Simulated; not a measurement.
**ZnPt: a trial structure relaxed**

Aim: relax ZnPt from this start, structure reported for this formula (P4/mmm, No. 123), and see where it ends.

Method: DFT PBE, scalar-relativistic, plane waves, PAW.

## Step 1: The structure to begin with

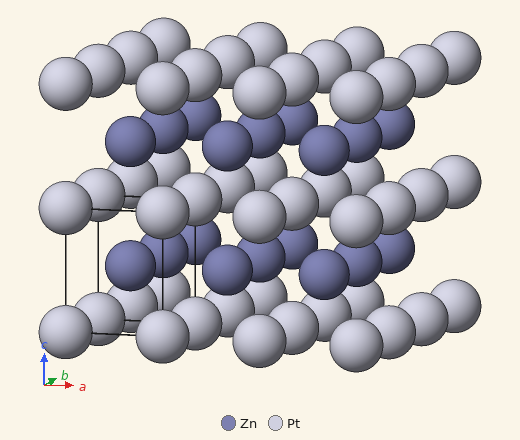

Start, viewed slightly off an axis; zinc blue, platinum light grey. 3×3×2 cells are drawn. Atoms on the faces are drawn again on the opposite ones.

Coordinates:

```
Zn Pt
1.0
     2.86400    0.00000    0.00000
     0.00000    2.86400    0.00000
     0.00000    0.00000    3.51000
Zn Pt
1 1
Direct
  0.50000 0.50000 0.50000
  0.00000 0.00000 0.00000
```

## Step 2: Probe: one point at the start

input.yaml

```yaml
crystal:
  lattice:
    - [2.864, 0.0, 0.0]
    - [0.0, 2.864, 0.0]
    - [0.0, 0.0, 3.51]
  atoms:
    - { symbol: Zn, position: [0.5, 0.5, 0.5] }
    - { symbol: Pt, position: [0.0, 0.0, 0.0] }
basis:
  ecutwfc: 420
kpoints:
  mp_grid: { grid: [6, 6, 6] }
hamiltonian:
  xc: pbe
scf:
  occupations: { method: gaussian, width: 0.1 }
  lower_state_search: "off"
output:
  forces: true
  stress: true
  eigenvalues: true
```

The run is started by

```bash
dft run input.yaml --threads 1 --pin off --max-ram 2560MiB --backend cpu --events-out ev --progress --plain --runs-dir out
```

Standard output:

```text
[... 31 lines left out ...]
SCF 1 converged in 6 iterations: F = -15843.161126 eV  dr2 = 4.02e-8
SCF converged after 6 iterations
Free energy (F): -15843.161126 eV
Harris-Foulkes:  -15843.161126 eV  (|F-HF|=2.57e-8)
Internal energy: -15843.156619 eV  (E = F + TS)
E sigma→0 (E₀):  -15843.158873 eV
Entropy (-TS):   -0.004507 eV (-2.254 meV/atom)
Fermi energy:    18.086719 eV
--- Per-component energies (eV) ---
  E_band       = -86.366478
  E_kinetic    = 770.713652
  E_local      = -3002.919861  (includes V_loc(G=0)·N_el)
  E_nonlocal   = 812.411457
  E_hartree    = 1186.802252
  E_xc         = -400.293895
  E_vxc        = -356.598782  (∫ρ·V_xc dr)
  E_paw        = -11280.810981  (= ΣΔE_a)
  E_vpaw       = -683.579877  (= ΣTr[D̂ρ^β])
  E_aug_tail   = -0.000153  (compensation charges beyond the density's cutoff)
  E_ewald      = -3929.059090
  E_smearing   = -0.004507  (= −TS)
  E_closure    = -0.000000  (closes the sum)
  Σ components = -15843.161126   (vs F -15843.161126, Δ=0.00e0)
--- Forces (eV/Å), atoms counted from 1 ---
  atom   1  Zn     0.00000000    -0.00000000    -0.00000000
  atom   2  Pt    -0.00000000     0.00000000     0.00000000
  max |Σ_I F_I| component: 2.47e-29 eV/Å
--- Stress (GPa, compression-positive) ---
        1.936779      -0.000000      -0.000000
       -0.000000       1.936779      -0.000000
       -0.000000      -0.000000       3.436044
  P = ⅓ Tr σ = 2.4365 GPa (24.365 kbar)
--- Band table (eV; the first three rows and the last of 40) ---
  k-point 0: bands = ["-80.3207", "-34.5400", "-34.4918", "-34.4918", "7.5793", "10.2542", "10.3048", "11.0549", "11.0549", "11.2842", "13.3437", "13.9681", "16.4201", "16.4201", "16.9648", "20.4006", "26.3226", "26.3226", "26.8221"]
  k-point 1: bands = ["-80.3206", "-34.5441", "-34.4916", "-34.4916", "7.9828", "10.3472", "10.3744", "11.0804", "11.0804", "11.2957", "13.2650", "13.8135", "16.1763", "16.1763", "16.9471", "18.7290", "27.0918", "27.0918", "29.1872"]
  k-point 2: bands = ["-80.3205", "-34.5523", "-34.4912", "-34.4912", "9.1084", "10.5271", "10.5300", "11.1361", "11.1361", "11.3188", "13.0759", "13.0940", "15.7313", "15.7313", "16.6712", "16.9114", "29.0961", "29.0961", "30.6785"]
  k-point 39: bands = ["-80.3065", "-34.6508", "-34.6508", "-34.5222", "10.5962", "10.7858", "10.7858", "11.3615", "11.5611", "12.2787", "12.8612", "12.8612", "16.6451", "18.0969", "20.6978", "23.0690", "23.0690", "23.4681", "24.9397"]
```

Run time: 1.5 s. Hardware: 1 thread of Arm Neoverse V1, shared host; peak memory 0.29 GiB.

From the probe: pressure 2.4 GPa, largest force 0.00 eV/Å, gap on this mesh none (metal). The gap decides the next run's mesh: 20×20×16 points.

## Step 3: Full relaxation

input.yaml, as its differences from that of step 2:

```diff
@@ -11,3 +11,3 @@
 kpoints:
-  mp_grid: { grid: [6, 6, 6] }
+  mp_grid: { grid: [20, 20, 16] }
 hamiltonian:
@@ -16,3 +16,2 @@
   occupations: { method: gaussian, width: 0.1 }
-  lower_state_search: "off"
 output:
@@ -21 +20,6 @@
   eigenvalues: true
+relax:
+  adjacent_minimum: "off"
+  f_tol: 0.01
+  max_steps: 80
+  cell: { stress_tol: 0.05 }
```

The run is started by

```bash
dft run input.yaml --threads 1 --pin off --max-ram 2560MiB --backend cpu --events-out ev --progress --plain --runs-dir out
```

Standard output:

```text
Warning: RAYON_NUM_THREADS=1 ignored (pool sized by the plan → 1); use --threads N
Engine: dft, aarch64-unknown-linux-gnu
Pseudopotentials: kind: paw
Pseudopotential: Zn, paw, valence charge 12, recommended cutoff 420 eV (normal), Zn.paw
Pseudopotential: Pt, paw, valence charge 18, recommended cutoff 420 eV (normal), Pt.paw
Functional definition: PBE
  parameter kappa = 0.804
  parameter beta = 0.06672455060314922
  exchange = pbe_x(kappa = kappa, mu = beta*pi^2/3)
  correlation = pbe_c(beta = beta)
Crystal: 2 atoms, lattice volume = 28.791 Å³
Basis set: ecut = 420 eV, 559 PW (Γ), exchange–correlation on 40×40×48 points (8 copies of the dense FFT grid, shifted against one another)
Bands: 19, of which v1, the nominal top of the filled ones, is band 15 counted from 1 (14 counted from 0)
Symmetry: 16 space group operations
Space group: P4/mmm (ITA 123), of the structure as read, at distance tolerance 3.1e-5 Å
k-points: 594 of 6400
Non-local potential: Zn, projectors of the file, l = 0: 2, l = 1: 2, l = 2: 3, l = 3: 1
Non-local potential: Pt, projectors of the file, l = 0: 3, l = 1: 2, l = 2: 2, l = 3: 1
PAW form: soft (Blöchl's): semilocal exchange-correlation on the pseudo side does not see the compensation charge
PAW one-centre angular grid: Zn, 590 points (default); XC on 64 Gauss nodes
PAW one-centre angular grid: Pt, 590 points (default); XC on 64 Gauss nodes
Initial density: superposition of atomic densities (neutral atoms: chi_scale 0, normalization atom), corrected by the library's trained network
Initial wavefunctions: pseudopotential atomic-orbital guess
Functional: x = pbe(κ = 0.804, μ = 0.2195149727645171), c = pbe(β = 0.06672455060314922)
SCF iter   1: F=—  HF=-15843.163961 eV  |F-HF|=—  |Δ(HF+E_count)|=         —  Δρ=4.66e-3  dr2=5.13e-3  ethr=1.77e-3  ⟨swp⟩=4.9  Hψ=48249  notcnv=0
preconditioner: auto → none  [metal: Δε(μ)=0.006 eV  Ē_g=11.680 eV  σ=0.100 eV  W_gap=0.04  n_scr=6 (ndim 8)  ℏωp=32.5 eV  f_vac=0.000  D(μ)=0.42/eV (n_scr^D=0)  sad-step TF]
SCF iter   2: F=—  HF=-15843.164606 eV  |F-HF|=—  |Δ(HF+E_count)|=   6.45e-4  Δρ=2.71e-3  dr2=2.49e-3  ethr=1.71e-5  ⟨swp⟩=2.0  Hψ=18946  notcnv=0
SCF iter   3: F=—  HF=-15843.164106 eV  |F-HF|=—  |Δ(HF+E_count)|=   5.00e-4  Δρ=5.73e-4  dr2=5.00e-5  ethr=8.30e-6  ⟨swp⟩=2.1  Hψ=14863  notcnv=0
SCF iter   4: F=—  HF=-15843.164080 eV  |F-HF|=—  |Δ(HF+E_count)|=   2.60e-5  Δρ=2.58e-4  dr2=1.14e-5  ethr=1.67e-7  ⟨swp⟩=2.0  Hψ=17618  notcnv=0
SCF iter   5: F=—  HF=-15843.164075 eV  |F-HF|=—  |Δ(HF+E_count)|=   5.15e-6  Δρ=4.95e-5  dr2=3.58e-7  ethr=3.81e-8  ⟨swp⟩=2.0  Hψ=16456  notcnv=0
SCF iter   6: F=-15843.164075 eV  HF=-15843.164075 eV  |F-HF|=1.34e-9  |Δ(HF+E_count)|=   1.86e-7  Δρ=6.45e-6  dr2=6.87e-9  ethr=3.33e-10  ⟨swp⟩=5.3  Hψ=49398  notcnv=0
SCF 1 converged in 6 iterations: F = -15843.164075 eV  dr2 = 6.87e-9
relax step   1: F+E_penalty+E_count = -15843.16407517 eV  Δ(F+E_penalty+E_count) = +0.000e0 eV  max|allowed force component| = 1.596e-28 eV/Å  Δτ_max = 0.0000 Å  P = +2.502 GPa  Ω = 28.791 Å³  (6 SCF iters, dr2 threshold 1.00e-7 eV, accepted)
Crystal: 2 atoms, lattice volume = 29.392 Å³
Basis set: ecut = 420 eV, 575 PW (Γ), exchange–correlation on 40×40×48 points (8 copies of the dense FFT grid, shifted against one another)
Initial density: handed on by an earlier stage of this run
Initial wavefunctions: those handed on with the density
iter 1 solved again at ethr=7.17e-6 eV; its pass at ethr=3.10e-3 eV (dr2=2.15e-3 eV) is discarded
SCF iter   1: F=—  HF=-15843.166456 eV  |F-HF|=—  |Δ(HF+E_count)|=         —  Δρ=2.40e-3  dr2=2.44e-3  ethr=7.17e-6  ⟨swp⟩=1.2  Hψ=61408  notcnv=0
preconditioner: auto → none  [metal: Δε(μ)=0.012 eV  Ē_g=11.505 eV  σ=0.100 eV  W_gap=0.07  n_scr=6 (ndim 8)  ℏωp=32.1 eV  f_vac=0.000  D(μ)=0.41/eV (n_scr^D=0)]
SCF iter   2: F=—  HF=-15843.165938 eV  |F-HF|=—  |Δ(HF+E_count)|=   5.18e-4  Δρ=7.78e-4  dr2=1.49e-4  ethr=7.17e-6  ⟨swp⟩=2.0  Hψ=12841  notcnv=0
SCF iter   3: F=—  HF=-15843.165887 eV  |F-HF|=—  |Δ(HF+E_count)|=   5.09e-5  Δρ=1.90e-4  dr2=7.78e-6  ethr=4.95e-7  ⟨swp⟩=2.1  Hψ=18145  notcnv=0
SCF iter   4: F=—  HF=-15843.165886 eV  |F-HF|=—  |Δ(HF+E_count)|=   4.93e-7  Δρ=8.25e-5  dr2=1.04e-6  ethr=2.59e-8  ⟨swp⟩=2.1  Hψ=17618  notcnv=0
iter 5 did not close the SCF: its close was put off for the readings that it lacked (scf_convergence_deferred on its scf_iter line)
SCF iter   5: F=-15843.165886 eV  HF=-15843.165886 eV  |F-HF|=8.81e-9  |Δ(HF+E_count)|=   3.72e-7  Δρ=1.53e-5  dr2=2.15e-8  ethr=3.46e-9  ⟨swp⟩=2.1  Hψ=16103  notcnv=0
SCF iter   6: F=-15843.165886 eV  HF=-15843.165886 eV  |F-HF|=7.82e-11  |Δ(HF+E_count)|=   1.33e-8  Δρ=1.36e-6  dr2=1.90e-10  ethr=7.17e-11  ⟨swp⟩=2.2  Hψ=39184  notcnv=0
SCF 2 converged in 6 iterations: F = -15843.165886 eV  dr2 = 1.90e-10
relax step   2: F+E_penalty+E_count = -15843.16588606 eV  Δ(F+E_penalty+E_count) = -1.811e-3 eV  max|allowed force component| = 4.930e-30 eV/Å  Δτ_max = 0.0000 Å  P = -1.192 GPa  Ω = 29.392 Å³  energy of the carried Pulay correction = -4.761e-4 eV  (6 SCF iters, dr2 threshold 2.00e-7 eV, accepted)
Crystal: 2 atoms, lattice volume = 29.195 Å³
iter 1 solved again at ethr=8.60e-7 eV; its pass at ethr=3.10e-3 eV (dr2=2.58e-4 eV) is discarded
SCF iter   1: F=—  HF=-15843.166907 eV  |F-HF|=—  |Δ(HF+E_count)|=         —  Δρ=8.12e-4  dr2=2.66e-4  ethr=8.60e-7  ⟨swp⟩=2.0  Hψ=60519  notcnv=0
preconditioner: auto → none  [metal: Δε(μ)=0.020 eV  Ē_g=11.560 eV  σ=0.100 eV  W_gap=0.11  n_scr=6 (ndim 8)  ℏωp=32.2 eV  f_vac=0.000  D(μ)=0.42/eV (n_scr^D=0)]
SCF iter   2: F=—  HF=-15843.166855 eV  |F-HF|=—  |Δ(HF+E_count)|=   5.23e-5  Δρ=2.63e-4  dr2=1.50e-5  ethr=8.60e-7  ⟨swp⟩=2.0  Hψ=13021  notcnv=0
SCF iter   3: F=—  HF=-15843.166832 eV  |F-HF|=—  |Δ(HF+E_count)|=   2.29e-5  Δρ=6.83e-5  dr2=1.23e-6  ethr=4.98e-8  ⟨swp⟩=2.1  Hψ=18879  notcnv=0
iter 4 did not close the SCF: its close was put off for the readings that it lacked (scf_convergence_deferred on its scf_iter line)
SCF iter   4: F=-15843.166832 eV  HF=-15843.166832 eV  |F-HF|=1.11e-7  |Δ(HF+E_count)|=   1.37e-7  Δρ=2.49e-5  dr2=9.11e-8  ethr=4.10e-9  ⟨swp⟩=2.0  Hψ=17169  notcnv=0
iter 5 did not close the SCF: its close was put off for the readings that it lacked (scf_convergence_deferred on its scf_iter line)
SCF iter   5: F=-15843.166832 eV  HF=-15843.166832 eV  |F-HF|=1.01e-9  |Δ(HF+E_count)|=   2.74e-8  Δρ=5.32e-6  dr2=2.60e-9  ethr=3.04e-10  ⟨swp⟩=2.0  Hψ=15685  notcnv=0
SCF iter   6: F=-15843.166832 eV  HF=-15843.166832 eV  |F-HF|=7.28e-11  |Δ(HF+E_count)|=   1.79e-9  Δρ=8.33e-7  dr2=1.39e-10  ethr=8.67e-12  ⟨swp⟩=2.0  Hψ=35325  notcnv=0
SCF 3 converged in 6 iterations: F = -15843.166832 eV  dr2 = 1.39e-10
relax step   3: F+E_penalty+E_count = -15843.16683204 eV  Δ(F+E_penalty+E_count) = -9.460e-4 eV  max|allowed force component| = 1.578e-30 eV/Å  Δτ_max = 0.0000 Å  P = -0.030 GPa  Ω = 29.195 Å³  energy of the carried Pulay correction = -3.210e-4 eV  (6 SCF iters, dr2 threshold 2.00e-7 eV, accepted)
Crystal: 2 atoms, lattice volume = 29.189 Å³
iter 1 solved again at ethr=2.71e-9 eV; its pass at ethr=3.10e-3 eV (dr2=8.13e-7 eV) is discarded
SCF iter   1: F=—  HF=-15843.166855 eV  |F-HF|=—  |Δ(HF+E_count)|=         —  Δρ=4.38e-5  dr2=3.99e-7  ethr=2.71e-9  ⟨swp⟩=2.6  Hψ=60852  notcnv=0
preconditioner: auto → none  [metal: Δε(μ)=0.015 eV  Ē_g=11.562 eV  σ=0.100 eV  W_gap=0.08  n_scr=6 (ndim 8)  ℏωp=32.2 eV  f_vac=0.000  D(μ)=0.42/eV (n_scr^D=0)]
SCF iter   2: F=—  HF=-15843.166839 eV  |F-HF|=—  |Δ(HF+E_count)|=   1.55e-5  Δρ=1.71e-5  dr2=3.25e-8  ethr=1.33e-9  ⟨swp⟩=2.2  Hψ=14611  notcnv=0
iter 3 did not close the SCF: its close was put off for the readings that it lacked (scf_convergence_deferred on its scf_iter line)
SCF iter   3: F=-15843.166839 eV  HF=-15843.166839 eV  |F-HF|=4.69e-10  |Δ(HF+E_count)|=   2.00e-9  Δρ=4.17e-6  dr2=2.11e-9  ethr=1.08e-10  ⟨swp⟩=1.1  Hψ=11682  notcnv=0
iter 4 did not close the SCF: its close was put off for the readings that it lacked (scf_convergence_deferred on its scf_iter line)
SCF iter   4: F=-15843.166839 eV  HF=-15843.166839 eV  |F-HF|=0.00e0  |Δ(HF+E_count)|=  4.73e-11  Δρ=3.89e-7  dr2=1.45e-11  ethr=7.03e-12  ⟨swp⟩=2.2  Hψ=16661  notcnv=0
iter 5 did not close the SCF: its close was put off for the readings that it lacked (scf_convergence_deferred on its scf_iter line)
SCF iter   5: F=-15843.166839 eV  HF=-15843.166839 eV  |F-HF|=1.09e-11  |Δ(HF+E_count)|=  7.28e-12  Δρ=8.31e-8  dr2=9.83e-13  ethr=1.00e-12  ⟨swp⟩=1.1  Hψ=11328  notcnv=0
iter 6 did not close the SCF: its close was put off for the readings that it lacked (scf_convergence_deferred on its scf_iter line)
SCF iter   6: F=-15843.166839 eV  HF=-15843.166839 eV  |F-HF|=3.64e-12  |Δ(HF+E_count)|=  5.46e-12  Δρ=3.53e-8  dr2=1.42e-13  ethr=1.00e-12  ⟨swp⟩=1.0  Hψ=11286  notcnv=0
SCF iter   7: F=-15843.166839 eV  HF=-15843.166839 eV  |F-HF|=3.64e-12  |Δ(HF+E_count)|=    0.00e0  Δρ=5.15e-9  dr2=2.87e-15  ethr=1.00e-12  ⟨swp⟩=1.4  Hψ=26326  notcnv=0
SCF 4 converged in 7 iterations: F = -15843.166839 eV  dr2 = 2.87e-15
relax step   4: F+E_penalty+E_count = -15843.16683939 eV  Δ(F+E_penalty+E_count) = -7.354e-6 eV  max|allowed force component| = 1.381e-29 eV/Å  Δτ_max = 0.0000 Å  P = +0.005 GPa  Ω = 29.189 Å³  energy of the carried Pulay correction = -3.164e-4 eV  (7 SCF iters, dr2 threshold 6.45e-9 eV, accepted)
Initial wavefunctions: pseudopotential atomic-orbital guess (no wavefunctions were taken with the density)
iter 1 solved again at ethr=3.20e-8 eV; its pass at ethr=3.10e-3 eV (dr2=9.60e-6 eV) is discarded
SCF iter   1: F=—  HF=-15843.167127 eV  |F-HF|=—  |Δ(HF+E_count)|=         —  Δρ=2.23e-4  dr2=3.73e-7  ethr=3.20e-8  ⟨swp⟩=3.0  Hψ=81824  notcnv=0
preconditioner: auto → none  [metal: Δε(μ)=0.015 eV  Ē_g=11.561 eV  σ=0.100 eV  W_gap=0.08  n_scr=6 (ndim 8)  ℏωp=32.2 eV  f_vac=0.000  D(μ)=0.42/eV (n_scr^D=0)]
SCF iter   2: F=—  HF=-15843.167142 eV  |F-HF|=—  |Δ(HF+E_count)|=   1.57e-5  Δρ=1.14e-4  dr2=1.89e-7  ethr=1.24e-9  ⟨swp⟩=2.0  Hψ=15395  notcnv=0
SCF iter   3: F=—  HF=-15843.167152 eV  |F-HF|=—  |Δ(HF+E_count)|=   9.40e-6  Δρ=2.63e-5  dr2=3.70e-8  ethr=6.29e-10  ⟨swp⟩=2.0  Hψ=15735  notcnv=0
SCF iter   4: F=—  HF=-15843.167152 eV  |F-HF|=—  |Δ(HF+E_count)|=   3.71e-7  Δρ=3.41e-6  dr2=2.03e-10  ethr=1.23e-10  ⟨swp⟩=2.0  Hψ=17033  notcnv=0
iter 5 did not close the SCF: its close was put off for the readings that it lacked (scf_convergence_deferred on its scf_iter line)
SCF iter   5: F=-15843.167152 eV  HF=-15843.167152 eV  |F-HF|=3.46e-10  |Δ(HF+E_count)|=   8.29e-9  Δρ=6.99e-7  dr2=8.70e-12  ethr=1.00e-12  ⟨swp⟩=1.2  Hψ=11622  notcnv=0
SCF iter   6: F=-15843.167152 eV  HF=-15843.167152 eV  |F-HF|=5.46e-12  |Δ(HF+E_count)|=  3.47e-10  Δρ=2.76e-8  dr2=1.94e-13  ethr=1.00e-12  ⟨swp⟩=4.0  Hψ=47678  notcnv=0
SCF 5 converged in 6 iterations: F = -15843.167152 eV  dr2 = 1.94e-13
relax step   5: F+E_penalty+E_count = -15843.16715215 eV  Δ(F+E_penalty+E_count) = -3.128e-4 eV  max|allowed force component| = 3.984e-29 eV/Å  Δτ_max = 0.0000 Å  P = +0.002 GPa  Ω = 29.189 Å³  stress off target by 1.91e-2 GPa  SCF on the basis re-selected at this cell (its energy is not comparable with the rows above)  (6 SCF iters)
basis re-selected at this cell: Δ(F+E_penalty+E_count) = -3.128e-4 eV, ΔP = -0.003 GPa vs the last step (what re-selecting the basis moved, of the pressure what is left beyond the Pulay correction that the steps carried, after the strain that the cell walked since its last selection, with what the two solves' SCF thresholds leave and, on support functions, any second-order correction that the steps lacked; it is no measure of the basis error at this ecutwfc). This SCF's stress stands 1.91e-2 GPa from its target on what of the cell is left free (relax.cell.stress_tol is 5.00e-2 GPa) and its largest allowed force component is 3.98e-29 eV/Å (relax.f_tol is 1.00e-2 eV/Å): within both
SCF converged after 6 iterations
Free energy (F): -15843.167152 eV
Harris-Foulkes:  -15843.167152 eV  (|F-HF|=5.46e-12)
Internal energy: -15843.165059 eV  (E = F + TS)
E sigma→0 (E₀):  -15843.166106 eV
Entropy (-TS):   -0.002093 eV (-1.047 meV/atom)
Fermi energy:    17.628517 eV
--- Per-component energies (eV) ---
  E_band       = -94.437386
  E_kinetic    = 770.200977
  E_local      = -3030.530369  (includes V_loc(G=0)·N_el)
  E_nonlocal   = 812.543137
  E_hartree    = 1196.679440
  E_xc         = -399.987509
  E_vxc        = -356.185891  (∫ρ·V_xc dr)
  E_paw        = -11280.946726  (= ΣΔE_a)
  E_vpaw       = -683.823976  (= ΣTr[D̂ρ^β])
  E_aug_tail   = -0.000150  (compensation charges beyond the density's cutoff)
  E_ewald      = -3911.123859
  E_smearing   = -0.002093  (= −TS)
  E_closure    = 0.000000  (closes the sum)
  Σ components = -15843.167152   (vs F -15843.167152, Δ=0.00e0)
--- Forces (eV/Å), atoms counted from 1 ---
  atom   1  Zn     0.00000000     0.00000000     0.00000000
  atom   2  Pt    -0.00000000     0.00000000     0.00000000
  max |Σ_I F_I| component: 7.18e-29 eV/Å
--- Stress (GPa, compression-positive) ---
       -0.006184       0.000000      -0.000000
        0.000000      -0.006184      -0.000000
       -0.000000      -0.000000       0.019106
  P = ⅓ Tr σ = 0.0022 GPa (0.022 kbar)
--- Band table (eV; the first three rows and the last of 594) ---
  k-point 0: bands = ["-80.5731", "-34.8074", "-34.7401", "-34.7401", "7.3853", "9.9916", "10.0312", "10.7503", "10.7503", "10.9655", "13.1243", "13.7064", "16.1259", "16.1259", "16.6774", "20.0949", "25.9378", "25.9378", "26.3642"]
  k-point 1: bands = ["-80.5731", "-34.8080", "-34.7401", "-34.7401", "7.4422", "10.0051", "10.0409", "10.7539", "10.7539", "10.9672", "13.1135", "13.6879", "16.0887", "16.0887", "16.6749", "19.7783", "26.0485", "26.0485", "26.7767"]
  k-point 2: bands = ["-80.5730", "-34.8097", "-34.7400", "-34.7400", "7.6116", "10.0437", "10.0688", "10.7642", "10.7642", "10.9719", "13.0822", "13.6269", "15.9849", "15.9849", "16.6676", "19.0201", "26.3722", "26.3722", "27.8257"]
  k-point 593: bands = ["-80.5600", "-34.8905", "-34.8905", "-34.7907", "10.2992", "10.4864", "10.4864", "11.0454", "11.2338", "12.0903", "12.6413", "12.6413", "16.3511", "17.7919", "20.3146", "22.7221", "22.7221", "23.1040", "24.4974"]
--- Relaxed structure (4 steps of the walk, 4 accepted, 1 SCFs on fresh bases) ---
  F+E_penalty+E_count = -15843.16715215 eV   max|allowed force component| = 3.984e-29 eV/Å   (the final SCF, on the basis selected at the relaxed cell)
  cell:  # Å, volume = 29.1893 Å³
    - [2.8779235489415886, -1.7996820485839069e-34, 1.079809229150344e-33]
    - [-1.7996820485839069e-34, 2.8779235489415886, 8.09856921862758e-34]
    - [9.373867653544144e-34, 9.925271633164388e-34, 3.5242329243230386]
  atoms:
    - { symbol: Zn, position: [0.49999999999999994, 0.49999999999999994, 0.49999999999999994] }
    - { symbol: Pt, position: [-8.057061558792539e-34, 9.193810565090517e-37, 8.037568210750683e-38] }
```

Run time: 96 s. Hardware: 1 thread of Arm Neoverse V1, shared host; peak memory 0.57 GiB.

The steps of the relaxation:

```csv
step,energy from step 1 (eV/cell),largest force component (eV/Å),pressure (GPa),volume (Å³)
1,0.0000,0.0000,2.50,28.79
2,-0.0018,0.0000,-1.19,29.39
3,-0.0028,0.0000,-0.03,29.19
4,-0.0028,0.0000,0.01,29.19
5,-0.0031,0.0000,0.00,29.19
```

Step 1 is the start. Step 5 repeats the geometry before it on a plane-wave basis chosen anew for that cell, so its energy need not be comparable with the rows above.

|  | before | after | change |
| --- | --- | --- | --- |
| a (Å) | 2.864 | 2.878 | +0.5 % |
| b (Å) | 2.864 | 2.878 | +0.5 % |
| c (Å) | 3.510 | 3.524 | +0.4 % |
| volume (Å³/atom) | 14.40 | 14.59 | +1.4 % |
| shortest distance (Å) | 2.680 | 2.692 | +0.5 % |
| space group (0.01 Å) | P4/mmm | P4/mmm | same |

The run keeps the 16 symmetry operations of the start, so it could not have lowered the symmetry.

(Part 1 of 2 ends here.)
